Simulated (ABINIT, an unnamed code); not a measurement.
# A GW chain in ABINIT: Li2O (Fm-3m), part 3 of 3

Wanted: ground state, empty states, screening and self-energy for Li2O (Fm-3m).

ABINIT 10.8.3.22 (patched build); LDA and many-body steps on it, plane waves. Known limits of the many-body steps: not at the basis limit; coarse k mesh.

So far. Step 4 (Empty states on the mesh, 4×4×4 mesh, 85 bands): On this mesh the gap is 4.840 eV. Step 5 (Screening, 4×4×4 mesh, 79 bands, screening to 217.7 eV): Local fields lower ε∞ by 9 %. On a Γ-centred mesh this coarse the value itself is usually too large, while a short band sum pulls it down.

## Step 6: Self-energy, 4×4×4 mesh, 79 bands, screening to 217.7 eV

The self-energy is evaluated for the states that the input lists, and the levels follow from it, in one-shot runs by the linearised quasiparticle equation.

This step: G0W0 on LDA, plane waves, norm-conserving pseudopotentials.

run.abi

```
acell 3*1.0 Angstrom
rprim 
  0.000000000000 2.305000000000 2.305000000000
  2.305000000000 0.000000000000 2.305000000000
  2.305000000000 2.305000000000 0.000000000000
ntypat 2
znucl 3 8
natom 3
typat 1 1 2
xred 
  0.250000000000 0.250000000000 0.250000000000
  0.750000000000 0.750000000000 0.750000000000
  0.000000000000 0.000000000000 0.000000000000
pp_dirpath "pseudos"
pseudos "Li.upf, O.upf"
ecut 36
ngkpt 4 4 4
nshiftk 1
shiftk 0 0 0
kptopt 1
chksymbreak 0
istwfk *1
occopt 1
irdwfk 1
optdriver 4
nband 79
gwcalctyp 0
ecutsigx 36
symsigma 1
nkptgw 2
kptgw 
  0.0000000000 0.0000000000 0.0000000000
  0.5000000000 0.5000000000 0.0000000000
bdgw 
  4 10
  5 9
ecuteps 8
irdscr 1
ppmodel 1
indata_prefix "in"
outdata_prefix "out"
tmpdata_prefix "tmp"
```

On the command line:

```bash
$ abinit run.abi > log
```

Numbers of over 12 decimals in the logs are rounded to 6 here.

Output:

```text
.Version 10.8.3.22 of ABINIT. v10.8.2 released Aug 2026.

 Symmetries : space group Fm -3 m (#225); Bravais cF (face-center cubic)
[... echo of the input left out ...]
== DATASET  1 ==================================================================
-   mpi_nproc: 1, omp_nthreads: -1 (-1 if OMP is not activated)

--- !DatasetInfo
iteration_state: {dtset: 1, }
dimensions: {natom: 3, nkpt: 8, mband: 79, nsppol: 1, nspinor: 1, nspden: 1, mpw: 1724, }
cutoff_energies: {ecut:  36.0, pawecutdg:  -1.0, }
electrons: {nelect:   1.20000000E+01, charge:   0.00000000E+00, occopt:   1.00000000E+00, tsmear:   1.00000000E-02, }

 SIGMA: Calculation of the GW corrections

 Based on a program developped by R.W. Godby, V. Olevano, G. Onida, and L. Reining.
 Incorporated in ABINIT by V. Olevano, G.-M. Rignanese, and M. Torrent.
.Using double precision arithmetic ; gwpc =  8

[... cell and pseudopotentials left out ...]
--------------------------------------------------------------------------------

 ==== K-mesh for the wavefunctions ====
 Number of points in the irreducible wedge :     8
[... list of points left out ...]
 Together with 48 symmetry operations and time-reversal symmetry
 yields    64 points in the full Brillouin Zone.

 ==== Q-mesh for screening function ====
 Number of points in the irreducible wedge :     8
[... list of points left out ...]
 Together with 48 symmetry operations and time-reversal symmetry
 yields    64 points in the full Brillouin Zone.

 vcoul_init : cutoff-mode = AUXILIARY_FUNCTION
 q-points for optical limit:   1
     1)      0.000010    0.000020    0.000030
 setmesh: FFT mesh size selected  =    36x   36x   36
          total number of points  =        46656

 Number of electrons calculated from density =   12.0000; Expected =   12.0000
 average of density, n =  0.072601
 r_s =    1.4870
 omega_plasma =   25.9912 [eV]

 === KS Band Gaps ===
  >>>> For spin  1
   Minimum direct gap =   5.3066 [eV], located at k-point      :   0.0000  0.0000  0.0000
   Fundamental gap    =   4.8404 [eV], Top of valence bands at :   0.0000  0.0000  0.0000
                                       Bottom of conduction at :   0.5000  0.5000  0.0000
 SIGMA fundamental parameters:
 PLASMON POLE MODEL  1
 number of plane-waves for SigmaX                 1687
 number of plane-waves for SigmaC and W            169
 number of plane-waves for wavefunctions          1687
 number of bands                                    79
 number of independent spin polarizations            1
 number of spinorial components                      1
 number of k-points in IBZ                           8
 number of q-points in IBZ                           8
 number of symmetry operations                      48
 number of k-points in BZ                           64
 number of q-points in BZ                           64
 number of frequencies for dSigma/dE                 9
 frequency step for dSigma/dE [eV]                0.25
 number of omega for Sigma on real axis              0
 max omega for Sigma on real axis  [eV]           0.00
 zcut for avoiding poles [eV]                     0.10

 EPSILON^-1 parameters (SCR file):
 dimension of the eps^-1 matrix on file            169
 dimension of the eps^-1 matrix used               169
 number of plane-waves for wavefunctions          1687
 number of bands                                    79
 number of q-points in IBZ                           8
 number of frequencies                               2
 number of real frequencies                          1
 number of imag frequencies                          1

 matrix elements of self-energy operator (all in [eV])

 Perturbative Calculation

--- !SelfEnergy_ee
iteration_state: {dtset: 1, }
kpoint     : [   0.000,    0.000,    0.000, ]
spin       : 1
KS_gap     :    5.307
QP_gap     :    7.883
Delta_QP_KS:    2.577
data: !SigmaeeData |
     Band     E0 <VxcDFT>   SigX SigC(E0)      Z dSigC/dE  Sig(E)    E-E0       E
        4   0.575 -19.074 -24.686   3.902   0.784  -0.275 -20.415  -1.341  -0.766
        5   0.575 -19.074 -24.686   3.902   0.784  -0.275 -20.415  -1.341  -0.766
        6   0.575 -19.074 -24.686   3.902   0.784  -0.275 -20.415  -1.341  -0.766
        7   5.882 -10.964  -6.079  -3.424   0.846  -0.182  -9.729   1.235   7.117
        8  12.234  -9.780  -3.533  -4.033   0.857  -0.167  -7.883   1.897  14.131
        9  12.234  -9.780  -3.533  -4.033   0.857  -0.167  -7.883   1.897  14.131
       10  12.234  -9.780  -3.533  -4.033   0.857  -0.167  -7.883   1.897  14.131

--- !SelfEnergy_ee
iteration_state: {dtset: 1, }
kpoint     : [   0.500,    0.500,    0.000, ]
spin       : 1
KS_gap     :    6.272
QP_gap     :    8.980
Delta_QP_KS:    2.708
data: !SigmaeeData |
     Band     E0 <VxcDFT>   SigX SigC(E0)      Z dSigC/dE  Sig(E)    E-E0       E
        5  -0.856 -17.100 -22.866   3.867   0.782  -0.278 -18.586  -1.485  -2.342
        6  -0.856 -17.100 -22.866   3.867   0.782  -0.278 -18.586  -1.485  -2.342
        7   5.416  -8.711  -3.876  -3.411   0.858  -0.165  -7.489   1.223   6.638
        8  13.891 -12.976  -5.959  -4.522   0.821  -0.217 -10.926   2.050  15.941
        9  13.891 -12.976  -5.959  -4.522   0.821  -0.217 -10.926   2.050  15.941

== END DATASET(S) ==============================================================
================================================================================

 -outvars: echo values of variables after computation  --------
           etotal      0.0000000000E+00
            nband          79
             nkpt           8
          spgroup         225
 [... the other variables as echoed above ...]

 Calculation completed.
```

Numbers from this step:

```yaml
g0w0_gap_on_the_points_computed: 7.404 eV
starting_gap_on_the_mesh: 4.840 eV
k_of_the_valence_top: 0, 0, 0
k_of_the_conduction_bottom: 0.5, 0.5, 0
z_at_the_valence_top: 0.784
z_at_the_conduction_bottom: 0.858
least_direct_g0w0_gap_on_the_computed_points: 7.883 eV
```

The gap on the mesh goes from 4.84 eV to 7.40 eV, a correction of +2.56 eV.

Limits: finite bands, cutoff and mesh; coarse k mesh. v1 is the top filled band, c1 the lowest empty one. Levels before and after the correction, in eV, zero at the valence-band top of each column:

|  | conduction bottom | valence top |
| --- | --- | --- |
| Kohn-Sham | 4.84 | 0.00 |
| G0W0 | 7.40 | 0.00 |

|  | level | energy (eV) |
| --- | --- | --- |
| Kohn-Sham | Γ v3-v1 | 0.000 |
| Kohn-Sham | Γ c1 | 5.306 |
| Kohn-Sham | Γ c2-c4 | 11.659 |
| Kohn-Sham | (0.5 0.5 0) v2-v1 | -1.432 |
| Kohn-Sham | (0.5 0.5 0) c1 | 4.840 |
| Kohn-Sham | (0.5 0.5 0) c2-c3 | 13.316 |
| G0W0 | Γ v3-v1 | 0.000 |
| G0W0 | Γ c1 | 7.883 |
| G0W0 | Γ c2-c4 | 14.897 |
| G0W0 | (0.5 0.5 0) v2-v1 | -1.576 |
| G0W0 | (0.5 0.5 0) c1 | 7.404 |
| G0W0 | (0.5 0.5 0) c2-c3 | 16.707 |

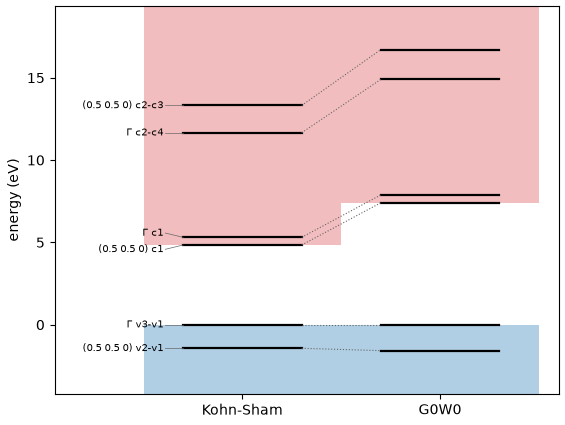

Levels before and after the correction. Shaded: valence and conduction bands.

## Step 8: What came out

| Item | Value |
| --- | --- |
| LDA gap | 4.84 eV, indirect |
| G0W0 gap on the mesh | 7.40 eV |
| GW settings | 4×4×4 mesh, 79 bands, screening to 217.7 eV, Godby-Needs plasmon pole |
| known limits | not at the basis limit; coarse k mesh |

In words: G0W0 moves the gap on the mesh from 4.84 eV to 7.40 eV (+2.56 eV), with Z of 0.78 and 0.86 at the edges. Local fields lower the RPA ε∞ on this mesh from 3.09 to 2.83; a Γ-centred mesh this coarse tends to raise both, most where the direct gap is narrow, while a short band sum lowers them. Only 2 of the mesh's irreducible points were corrected, so a valley elsewhere could overtake. Bands and cutoff are finite, so the gap is not at the basis limit. The miss can reach some tenths of an eV and take either sign; the mesh is an error of its own. In the G0W0 run levels were corrected at 2 k points alone, so a gap called «on the mesh» is the least over those, and an edge elsewhere would be missed. The 4×4×4 mesh is coarse for this cell, which bears on the long-range parts of exchange and screening.

[Paths, hosts, dates, memory and timing lines, banners, echoed tables and standing remarks are left out of the program output.]

[Logs are printed without paths, hosts, clocks, repeated set-up lines and the standing remarks that a program may print on its own settings, such as how far it seeks lower states.]

[Runs of the session that timed out or met a known fault of the program may be left out.]

[Hosts, paths, dates, database ids (printed as entryN), source tags and the programs' standing remarks are cut or masked in the printed files.]

[G0W0 gaps are taken among the corrected bands and points alone; a level outside them can change the order at an edge.]

[Where the unnamed code stands beside ABINIT at settings called matched, ABINIT's density can come from a denser mesh and the files from another edition; pairs whose starting gaps differed by over 0.03 eV were left out, so agreement reads better than it is.]
